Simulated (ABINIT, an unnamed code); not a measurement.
**TaC (Fm-3m): phonons and their coupling to the electrons**

How strong is the electron-phonon coupling in TaC (Fm-3m)?

Method: DFT PBE, scalar-relativistic, plane waves, PseudoDojo norm-conserving pseudopotentials, in ABINIT 10.8.3.

The experiments to compare with:

For TaC, rock salt (pressed powder pellet), “Superconductivity and topological aspects of the rock-salt carbides NbC and TaC” (2020, arxiv:2006.02321) gives, by specific heat and Tc with McMillan formula: electron-phonon coupling λ (McMillan inversion of measured Tc and Debye temperature, mu*=0.13) 0.65 ± 0.03 [not directly measured: semi-empirical McMillan estimate from measured Tc and Debye …].

This is a report of a sequence of runs, with most program output left out.

The database entry behind the starting cell differs from later determinations by our own check (0.1 to 0.3 % short, probably kX units), so it need not match the best structure at ambient conditions.

### Step 1. Set-up

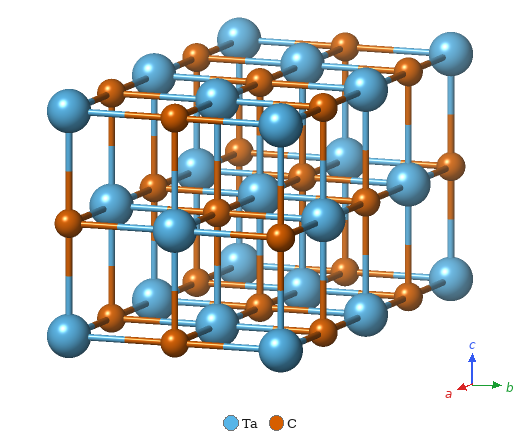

The starting structure, seen slightly off an axis (tantalum blue, carbon orange). 2×1×1 cells are drawn. This picture shows the conventional cell, with its axes. Some periodic images of atoms are drawn too.

### Step 2. A first look

A first run with smearing and empty bands tells whether the crystal has a gap, which decides between fixed occupations and smearing later on.

File probe.abi:

```
# ground state
tolvrs 1.0d-08
prtden 1
prtwf 1

# basis, mesh and filling
ecut 37.0
ngkpt 8 8 8
nshiftk 1
shiftk 0.0 0.0 0.0
istwfk *1
occopt 7
tsmear 0.005
nband 15
nstep 100
diemac 9.0
prtebands 0
prtgsr 0

# cell and atoms
acell 3*1.0 Angstrom
rprim 
    0.0 2.223 2.223
    2.223 0.0 2.223
    2.223 2.223 0.0
ntypat 2
znucl 73 6
natom 2
typat 1 2
xred 
    0.0 0.0 0.0
    0.5 0.5 0.5
pp_dirpath "./pseudo"
pseudos "Ta.upf, C.upf"
```

Started as:

```console
OMP_NUM_THREADS=1 mpirun -n 16 abinit probe.abi > probe.log
```

Run time: 3.6 s. Hardware: 16 MPI ranks of Arm Neoverse V2, shared host; 55 s of CPU time.

Numbers from this step:

| Item | Value |
| --- | --- |
| volume per atom | 10.99 Å³ |
| pressure | 6.327 GPa |
| gap on the k-mesh | 0 eV |

No gap opens on this mesh, so smearing is kept; the printed pressure holds the stress of the finite basis too.

### Step 3. Relaxing the cell and atoms

The harmonic expansion needs vanishing forces, and a free crystal bears no stress, so cell and atoms are brought to rest. Stress is more sensitive to the basis than forces are: the last 3 Ha under the cutoff are smoothed with ecutsm, and the cutoff is raised above that of the later runs.

File relax.abi:

```
# relaxation
ionmov 2
optcell 2
dilatmx 1.08
ntime 40
tolmxf 1.0d-05
tolvrs 1.0d-14
prtwf 0
prtden 0
chksymtnons 0

# basis, mesh and filling
ecut 46.0
ecutsm 3.0
ngkpt 10 10 10
nshiftk 1
shiftk 0.0 0.0 0.0
istwfk *1
occopt 7
tsmear 0.01
nband 15
nstep 100
diemac 1000000.0
prtebands 0
prtgsr 0

# cell and atoms
acell 3*1.0 Angstrom
rprim 
    0.0 2.223 2.223
    2.223 0.0 2.223
    2.223 2.223 0.0
ntypat 2
znucl 73 6
natom 2
typat 1 2
xred 
    0.0 0.0 0.0
    0.5 0.5 0.5
pp_dirpath "./pseudo"
pseudos "Ta.upf, C.upf"
```

Started as:

```console
OMP_NUM_THREADS=1 mpirun -n 16 abinit relax.abi > relax.log
```

The job ended after 17 s (16 MPI ranks).

The steps of the relaxation:

```
step  energy less that of the first step (eV)  largest force (eV/Å)  volume (Å³)
   1                                   0.0000                0.0000        21.97
   2                                  -0.0087                0.0000        22.41
   3                                  -0.0087                0.0000        22.40
   4                                  -0.0087                0.0000        22.40
```

```
conventional cell, symmetrised  before  after  change
                         a (Å)   4.446  4.475  +0.7 %
                         b (Å)   4.446  4.475  +0.7 %
                         c (Å)   4.446  4.475  +0.7 %
              volume (Å³/atom)   10.99  11.20  +2.0 %
```

The relaxed structure:

```
Ta C
1.0
     0.00000    2.23749    2.23749
     2.23749    0.00000    2.23749
     2.23749    2.23749    0.00000
Ta C
1 1
Cartesian
  0.0000 0.0000 0.0000
  2.2375 2.2375 2.2375
```

Read from the output:

```
volume per atom : 11.20 Å³
pressure        : 2.61e-6 GPa
```

The volume changes by +2.0 % in this run and stands +2.0 % from the first cell.

### Step 4. Ground state

The response is built on these wavefunctions, so the potential is converged far more tightly than an energy would need. Smearing stays on, as the first look found no gap above 0.3 eV.

File gs.abi:

```
# ground state
tolvrs 1.0d-16
prtden 1
prtwf 1

# basis, mesh and filling
ecut 37.0
ngkpt 12 12 12
nshiftk 1
shiftk 0.0 0.0 0.0
istwfk *1
occopt 7
tsmear 0.01
nband 15
nstep 100
diemac 1000000.0
prtebands 0
prtgsr 0

# cell and atoms
acell 3*1.0 Angstrom
rprim 
    0.0 2.237488551 2.237488551
    2.237488551 0.0 2.237488551
    2.237488551 2.237488551 0.0
ntypat 2
znucl 73 6
natom 2
typat 1 2
xred 
    0.0 0.0 0.0
    0.5 0.5 0.5
pp_dirpath "./pseudo"
pseudos "Ta.upf, C.upf"
```

Started as:

```console
OMP_NUM_THREADS=1 mpirun -n 16 abinit gs.abi > gs.log
```

Run time: 6.8 s. Hardware: 16 MPI ranks; 1.8 min of CPU time.

Numbers from this step:

```yaml
pressure: -0.1558 GPa
```

The cell stands at -0.16 GPa: the relaxation ran with a smoothed and higher cutoff and on another k mesh.

### Step 5. Zone-centre response

At q = 0 one unit cell holds all displacements. The response is solved for single atoms along the cell's directions, and symmetry skips those that follow from others. The crystal is treated as a metal, which screens a static field, so no field response is asked.

File dfpt_gamma.abi:

```

# common to the responses
getwfk_filepath "gso_WFK"
kptopt 2
nqpt 1
qpt 0.0 0.0 0.0
asr 0
chneut 0

# displacements
rfphon 1
rfatpol 1 2
rfdir 1 1 1
tolvrs 1.0d-10
prtwf 0
prtpot 1

# basis, mesh and filling
ecut 37.0
ngkpt 12 12 12
nshiftk 1
shiftk 0.0 0.0 0.0
istwfk *1
occopt 7
tsmear 0.01
nband 15
nstep 100
diemac 1000000.0
prtebands 0
prtgsr 0

# cell and atoms
acell 3*1.0 Angstrom
rprim 
    0.0 2.237488551 2.237488551
    2.237488551 0.0 2.237488551
    2.237488551 2.237488551 0.0
ntypat 2
znucl 73 6
natom 2
typat 1 2
xred 
    0.0 0.0 0.0
    0.5 0.5 0.5
pp_dirpath "./pseudo"
pseudos "Ta.upf, C.upf"
```

Started as:

```console
OMP_NUM_THREADS=1 mpirun -n 16 abinit dfpt_gamma.abi > dfpt_gamma.log
```

The job ended after 29 s (16 MPI ranks; 7.7 min of CPU time).

Read from the output:

```
largest acoustic frequency at the zone centre before the sum rule : 2.35 cm⁻¹
highest optical zone-centre mode (no LO-TO term)                  : 541.1 cm⁻¹
lowest optical zone-centre mode                                   : 541.1 cm⁻¹
```

The acoustic modes at Γ come out as far as 2.4 cm⁻¹ from zero, where they should vanish, a small numerical error.

### Step 6. Phonons on a q mesh

Linear response treats each wavevector of the 4×4×4 mesh in the unit cell; the first-order potentials are kept for the electron-phonon matrix elements.

File dfpt_q.abi:

```
ndtset 7

# wavevectors
qpt1 0.25 0.0 0.0
qpt2 0.5 0.0 0.0
qpt3 0.25 0.25 0.0
qpt4 0.5 0.25 0.0
qpt5 -0.25 0.25 0.0
qpt6 0.5 0.5 0.0
qpt7 -0.25 0.5 0.25

# displacements
getwfk_filepath "gso_WFK"
getwfq_filepath "gso_WFK"
kptopt 3
nqpt 1
rfphon 1
rfatpol 1 2
rfdir 1 1 1
tolvrs 1.0d-10
prtwf 0
prtpot 1

# basis, mesh and filling
ecut 37.0
ngkpt 12 12 12
nshiftk 1
shiftk 0.0 0.0 0.0
istwfk *1
occopt 7
tsmear 0.01
nband 15
nstep 100
diemac 1000000.0
prtebands 0
prtgsr 0

# cell and atoms
acell 3*1.0 Angstrom
rprim 
    0.0 2.237488551 2.237488551
    2.237488551 0.0 2.237488551
    2.237488551 2.237488551 0.0
ntypat 2
znucl 73 6
natom 2
typat 1 2
xred 
    0.0 0.0 0.0
    0.5 0.5 0.5
pp_dirpath "./pseudo"
pseudos "Ta.upf, C.upf"
```

Started as:

```console
OMP_NUM_THREADS=1 mpirun -n 16 abinit dfpt_q.abi > dfpt_q.log
```

Wall time 32 min (16 MPI ranks); 8.6 h of CPU time.

This step gave:

- lowest mode on the q mesh (acoustic ones at the zone centre apart): 83.11 cm⁻¹

Frequencies (cm⁻¹) before the sum rule at the irreducible wavevectors but Γ, which is solved apart; negative means imaginary. Frequencies by wavevector:

```
 q (fractions)  star  mode 1  mode 2  mode 3  mode 4  mode 5  mode 6
      0.25 0 0     8   102.2   102.2   159.8   579.4   579.4   621.5
       0.5 0 0     4   83.11   83.11     124     612     612     664
   0.25 0.25 0     6   114.2   114.2   142.1   548.9   548.9   638.3
    0.5 0.25 0    24   129.2   134.8   162.1   595.8   599.7   619.5
  -0.25 0.25 0    12   94.93   135.7   143.3   554.8   608.3   644.3
     0.5 0.5 0     3     147     147   169.8   573.5   573.5     609
-0.25 0.5 0.25     6   122.8     160     160   579.9   579.9   608.8
```

### Step 7. Dispersion

anaddb transforms the dynamical matrices to force constants and back along the path; points of the mesh come back as solved, but for the sum rule and, in polar crystals, the LO-TO term at Γ; the rest is interpolation.

File anaddb.abi:

```
ddb_filepath "all_DDB"
output_file "anaddb.abo"
outdata_prefix "anaddb"
ifcflag 1
ngqpt 4 4 4
nqshft 1
q1shft 0.0 0.0 0.0
asr 1
chneut 0
dipdip 0
dipquad 0
quadquad 0
enunit 0
eivec 0
nph1l 62
qph1l 
    0.0 0.0 0.0 1.0
    0.05 0.0 0.05 1.0
    0.1 0.0 0.1 1.0
    0.15 0.0 0.15 1.0
    0.2 0.0 0.2 1.0
    0.25 0.0 0.25 1.0
    0.3 0.0 0.3 1.0
    0.35 0.0 0.35 1.0
    0.4 0.0 0.4 1.0
    0.45 0.0 0.45 1.0
    0.5 0.0 0.5 1.0
    0.5125 0.025 0.5125 1.0
    0.525 0.05 0.525 1.0
    0.5375 0.075 0.5375 1.0
    0.55 0.1 0.55 1.0
    0.5625 0.125 0.5625 1.0
    0.575 0.15 0.575 1.0
    0.5875 0.175 0.5875 1.0
    0.6 0.2 0.6 1.0
    0.6125 0.225 0.6125 1.0
    0.625 0.25 0.625 1.0
    0.375 0.375 0.75 1.0
    0.3375 0.3375 0.675 1.0
    0.3 0.3 0.6 1.0
    0.2625 0.2625 0.525 1.0
    0.225 0.225 0.45 1.0
    0.1875 0.1875 0.375 1.0
    0.15 0.15 0.3 1.0
    0.1125 0.1125 0.225 1.0
    0.075 0.075 0.15 1.0
    0.0375 0.0375 0.075 1.0
    0.0 0.0 0.0 1.0
    0.05 0.05 0.05 1.0
    0.1 0.1 0.1 1.0
    0.15 0.15 0.15 1.0
    0.2 0.2 0.2 1.0
    0.25 0.25 0.25 1.0
    0.3 0.3 0.3 1.0
    0.35 0.35 0.35 1.0
    0.4 0.4 0.4 1.0
    0.45 0.45 0.45 1.0
    0.5 0.5 0.5 1.0
    0.5 0.475 0.525 1.0
    0.5 0.45 0.55 1.0
    0.5 0.425 0.575 1.0
    0.5 0.4 0.6 1.0
    0.5 0.375 0.625 1.0
    0.5 0.35 0.65 1.0
    0.5 0.325 0.675 1.0
    0.5 0.3 0.7 1.0
    0.5 0.275 0.725 1.0
    0.5 0.25 0.75 1.0
    0.5 0.225 0.725 1.0
    0.5 0.2 0.7 1.0
    0.5 0.175 0.675 1.0
    0.5 0.15 0.65 1.0
    0.5 0.125 0.625 1.0
    0.5 0.1 0.6 1.0
    0.5 0.075 0.575 1.0
    0.5 0.05 0.55 1.0
    0.5 0.025 0.525 1.0
    0.5 0.0 0.5 1.0
```

File mrgddb.in:

```
all_DDB
merged
8
dfpt_gammao_DDB
dfpt_qo_DS1_DDB
dfpt_qo_DS2_DDB
dfpt_qo_DS3_DDB
dfpt_qo_DS4_DDB
dfpt_qo_DS5_DDB
dfpt_qo_DS6_DDB
dfpt_qo_DS7_DDB
```

Started as:

```console
mrgddb < mrgddb.in > mrgddb.log
OMP_NUM_THREADS=1 anaddb anaddb.abi > anaddb.log
```

Wall time 0.53 s (1 thread).

Read from the output:

```yaml
lowest_frequency_on_the_path: 0 cm⁻¹
```

Anaddb. Phonon branches along the path, in cm⁻¹:

```
    point  branch 1  branch 2  branch 3  branch 4  branch 5  branch 6
        Γ         0         0         0       541       541       541
        X       147       147       170       573       573       609
        U       130       159       159       580       598       610
jump to K       130       159       159       580       598       610
        Γ         0         0         0       541       541       541
        L        83        83       124       612       612       664
        W       123       160       160       580       580       609
        X       147       147       170       573       573       609
```

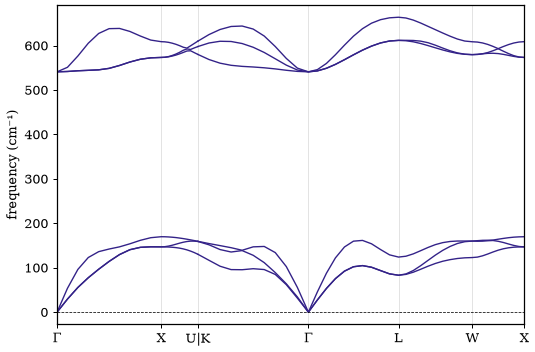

Phonon branches along the path.

All branches are real along the path.

### Step 8. Sums over the zone

Sums over the zone need many more wavevectors than were solved, so the interpolation is sampled on a dense mesh.

File anaddb.abi:

```
ddb_filepath "all_DDB"
output_file "anaddb.abo"
outdata_prefix "anaddb"
ifcflag 1
ngqpt 4 4 4
nqshft 1
q1shft 0.0 0.0 0.0
asr 1
chneut 0
dipdip 0
dipquad 0
quadquad 0
prtdos 2
ng2qpt 17 17 17
dosdeltae 4.5563e-06
ntemper 11
temperinc 100.0
tempermin 0.0
```

Started as:

```console
OMP_NUM_THREADS=1 anaddb anaddb.abi > anaddb.log
```

Elapsed: 0.96 s, on 1 thread.

Numbers from this step:

- share of modes beyond 3i cm⁻¹ on the dense interpolated mesh: 0
- zero-point energy per atom: 67.84 meV
- heat capacity at 300 K: 18.61 J/(mol atoms K)
- vibrational entropy at 300 K: 21.58 J/(mol atoms K)

The phonon density of states has structure finer than the step of the table below, so its rows give means over 25 cm⁻¹, whole bins alone (the curve runs from -30 to 694 cm⁻¹). Peaks (cm⁻¹: height): 154.0: 0.0682, 582.0: 0.0486, 610.0: 0.0503, 638.0: 0.0348.

Tetrahedra. The phonon density of states by wavenumber; means over each step:

```
wavenumber (cm⁻¹)  phonon density of states (1/cm⁻¹/cell)
                0                                  2.3e-6
               25                                  1.1e-4
               50                                  6.7e-4
               75                                 0.00250
              100                                  0.0258
              125                                  0.0330
              150                                  0.0525
              175                                 0.00549
              200                                       0
              225                                       0
              250                                       0
              275                                       0
              300                                       0
              325                                       0
              350                                       0
              375                                       0
              400                                       0
              425                                       0
              450                                       0
              475                                       0
              500                                       0
              525                                       0
              550                                  0.0104
              575                                  0.0335
              600                                  0.0417
              625                                  0.0208
              650                                  0.0133
              675                                  8.9e-5
```

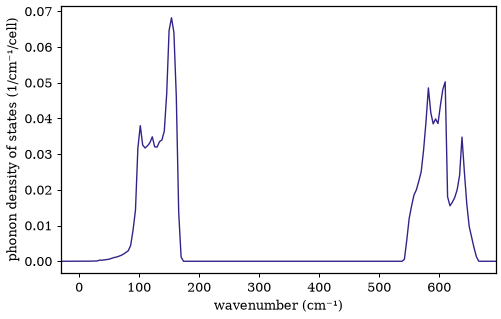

Phonon density of states, plotted against wavenumber.

Harmonic thermodynamic functions per atom, summed over the density of states scaled to three modes an atom; melting is ignored. Thermodynamic functions:

```
T (K)  F_vib (meV/atom)  S (J/mol-atom/K)  C_V (J/mol-atom/K)
    0             67.84                 0                   0
   50             67.64             1.628               4.414
  100             65.53             6.526                9.49
  200             54.31             14.79               14.79
  300             35.36             21.58               18.61
  400              9.96             27.26               20.83
  500            -20.85             32.06               22.12
  600            -56.26             36.17                22.9
  700            -95.64             39.74                23.4
  800            -138.5             42.89               23.75
  900            -184.4              45.7               23.99
 1000            -233.1             48.24               24.16
```

At 300 K the heat capacity has reached 75 % of the Dulong-Petit value.

### Step 9. Levels on a dense mesh

The coupling is a sum over pairs of states at the Fermi level and needs a much denser mesh than the density does.

File nscf.abi:

```
# bands on a dense mesh
iscf -2
getden_filepath "gso_DEN"
tolwfr 1.0d-16
nbdbuf 2
prtwf 1

# basis, mesh and filling
ecut 37.0
ngkpt 24 24 24
nshiftk 1
shiftk 0.0 0.0 0.0
istwfk *1
occopt 7
tsmear 0.01
nband 15
nstep 100
diemac 1000000.0
prtebands 0
prtgsr 0

# cell and atoms
acell 3*1.0 Angstrom
rprim 
    0.0 2.237488551 2.237488551
    2.237488551 0.0 2.237488551
    2.237488551 2.237488551 0.0
ntypat 2
znucl 73 6
natom 2
typat 1 2
xred 
    0.0 0.0 0.0
    0.5 0.5 0.5
pp_dirpath "./pseudo"
pseudos "Ta.upf, C.upf"
```

Started as:

```console
OMP_NUM_THREADS=1 mpirun -n 16 abinit nscf.abi > nscf.log
```

Wall time 17 s (16 MPI ranks); 4.6 min of CPU time.

### Step 10. Coupling on the Fermi surface

The double-delta sum over the Fermi surface is done by tetrahedra, which need no width.

File eph.abi:

```
# electron-phonon driver
optdriver 7
eph_task 1
getwfk_filepath "nscfo_WFK"
getddb_filepath "all_DDB"
getdvdb_filepath "all_DVDB"
ddb_ngqpt 4 4 4
eph_intmeth 2
eph_fsewin 0.15
symdynmat 0
dipdip 0
dipquad 0
quadquad 0
ph_ngqpt 12 12 12
ph_nqshift 1
ph_qshift 0.0 0.0 0.0
ph_intmeth 1
ph_smear 3.0 meV
ph_ndivsm 8
ph_nqpath 3
ph_qpath 
    0.0 0.0 0.0
    0.5 0.0 0.5
    0.625 0.25 0.625
prtphdos 0

# basis, mesh and filling
ecut 37.0
ngkpt 24 24 24
nshiftk 1
shiftk 0.0 0.0 0.0
istwfk *1
occopt 7
tsmear 0.01
nband 15
nstep 100
diemac 1000000.0
prtebands 0
prtgsr 0

# cell and atoms
acell 3*1.0 Angstrom
rprim 
    0.0 2.237488551 2.237488551
    2.237488551 0.0 2.237488551
    2.237488551 2.237488551 0.0
ntypat 2
znucl 73 6
natom 2
typat 1 2
xred 
    0.0 0.0 0.0
    0.5 0.5 0.5
pp_dirpath "./pseudo"
pseudos "Ta.upf, C.upf"
```

Started as:

```console
mrgdv merge all_DVDB dfpt_gammao_POT1 dfpt_gammao_POT4 dfpt_qo_DS1_POT1 dfpt_qo_DS1_POT2 dfpt_qo_DS1_POT4 dfpt_qo_DS1_POT5 dfpt_qo_DS2_POT1 dfpt_qo_DS2_POT2 dfpt_qo_DS2_POT4 dfpt_qo_DS2_POT5 dfpt_qo_DS3_POT1 dfpt_qo_DS3_POT4 dfpt_qo_DS4_POT1 dfpt_qo_DS4_POT2 dfpt_qo_DS4_POT3 dfpt_qo_DS4_POT4 dfpt_qo_DS4_POT5 dfpt_qo_DS4_POT6 dfpt_qo_DS5_POT1 dfpt_qo_DS5_POT3 dfpt_qo_DS5_POT4 dfpt_qo_DS5_POT6 dfpt_qo_DS6_POT1 dfpt_qo_DS6_POT4 dfpt_qo_DS7_POT1 dfpt_qo_DS7_POT2 dfpt_qo_DS7_POT4 dfpt_qo_DS7_POT5
OMP_NUM_THREADS=1 mpirun -n 16 abinit eph.abi > eph.log
```

Elapsed: 63 s, on 16 MPI ranks.

Numbers from this step:

| Quantity | Value |
| --- | --- |
| electron-phonon coupling constant | 0.8599 |
| density of states at the Fermi level | 0.6333 states/eV/cell |
| logarithmic mean frequency weighted by the coupling | 243.1 K |

Couplings of single modes at the solved wavevectors; frequencies and widths converted from Hartree. Mode couplings, the first 40 of 45 rows:

```
 q (fractions)  mode  frequency (cm⁻¹)   lambda  linewidth (GHz)
         0 0 0     4               541  1.00e-4              0.3
         0 0 0     5               541  1.00e-4              0.3
         0 0 0     6               541  1.00e-4              0.3
      0.25 0 0     1             102.2   0.0773             5.98
      0.25 0 0     2             102.2   0.0787             6.08
      0.25 0 0     3             159.8   0.0692            13.07
      0.25 0 0     4             579.3   0.0664            164.7
      0.25 0 0     5             579.3   0.0664            164.7
      0.25 0 0     6             621.3   0.0337            96.32
       0.5 0 0     1              83.1   0.8678            44.35
       0.5 0 0     2              83.1   0.8675            44.33
       0.5 0 0     3               124    1.404            159.7
       0.5 0 0     4             611.8   0.0365            101.1
       0.5 0 0     5             611.8   0.0361            99.99
       0.5 0 0     6             663.9   0.0854            278.2
   0.25 0.25 0     1             114.2   0.0574             5.54
   0.25 0.25 0     2             114.2   0.0582             5.62
   0.25 0.25 0     3             142.1   0.5015            74.92
   0.25 0.25 0     4             548.8   0.0567            126.3
   0.25 0.25 0     5             548.8   0.0558            124.2
   0.25 0.25 0     6             638.2   0.0933            280.9
    0.5 0.25 0     1             129.2    0.085            10.49
    0.5 0.25 0     2             134.8   0.0331             4.45
    0.5 0.25 0     3             162.1     0.08            15.55
    0.5 0.25 0     4             595.7   0.0583              153
    0.5 0.25 0     5             599.6   0.0401            106.7
    0.5 0.25 0     6             619.4   0.0532              151
  -0.25 0.25 0     1              94.9   0.3814            25.43
  -0.25 0.25 0     2             135.7   0.9403              128
  -0.25 0.25 0     3             143.3   0.0378             5.73
  -0.25 0.25 0     4             554.7   0.0584            132.8
  -0.25 0.25 0     5             608.2    0.065            177.8
  -0.25 0.25 0     6             644.2   0.1095              336
     0.5 0.5 0     1               147   0.0638             10.2
     0.5 0.5 0     2               147   0.0632            10.09
     0.5 0.5 0     3             169.8   0.1284            27.37
     0.5 0.5 0     4             573.4   0.0391            94.99
     0.5 0.5 0     5             573.4   0.0391            95.06
     0.5 0.5 0     6             608.9   0.1294            354.6
-0.25 0.5 0.25     1             122.9   0.4636            51.75
```

The run also writes an interpolated α²F; it is smeared by 3 meV, which distorts soft spectra, and is not used here.

λ sums to 0.86 on the q mesh, where the acoustic modes at Γ count as zero; the strongest single coupling, 1.4, is that of mode 3 at q = (0.5 0 0) (the Gaussian sums give totals of 0.77 and 0.77).

(Continued in part 2 of 2.)

[Host names and launcher messages were left out of these logs when they were recorded.]

[Logs are printed without paths, hosts, clocks, repeated set-up lines and the standing remarks that a program may print on its own settings, such as how far it seeks lower states.]

[Hosts, paths, dates, database ids (printed as entryN), source tags and the programs' standing remarks are cut or masked in the printed files.]
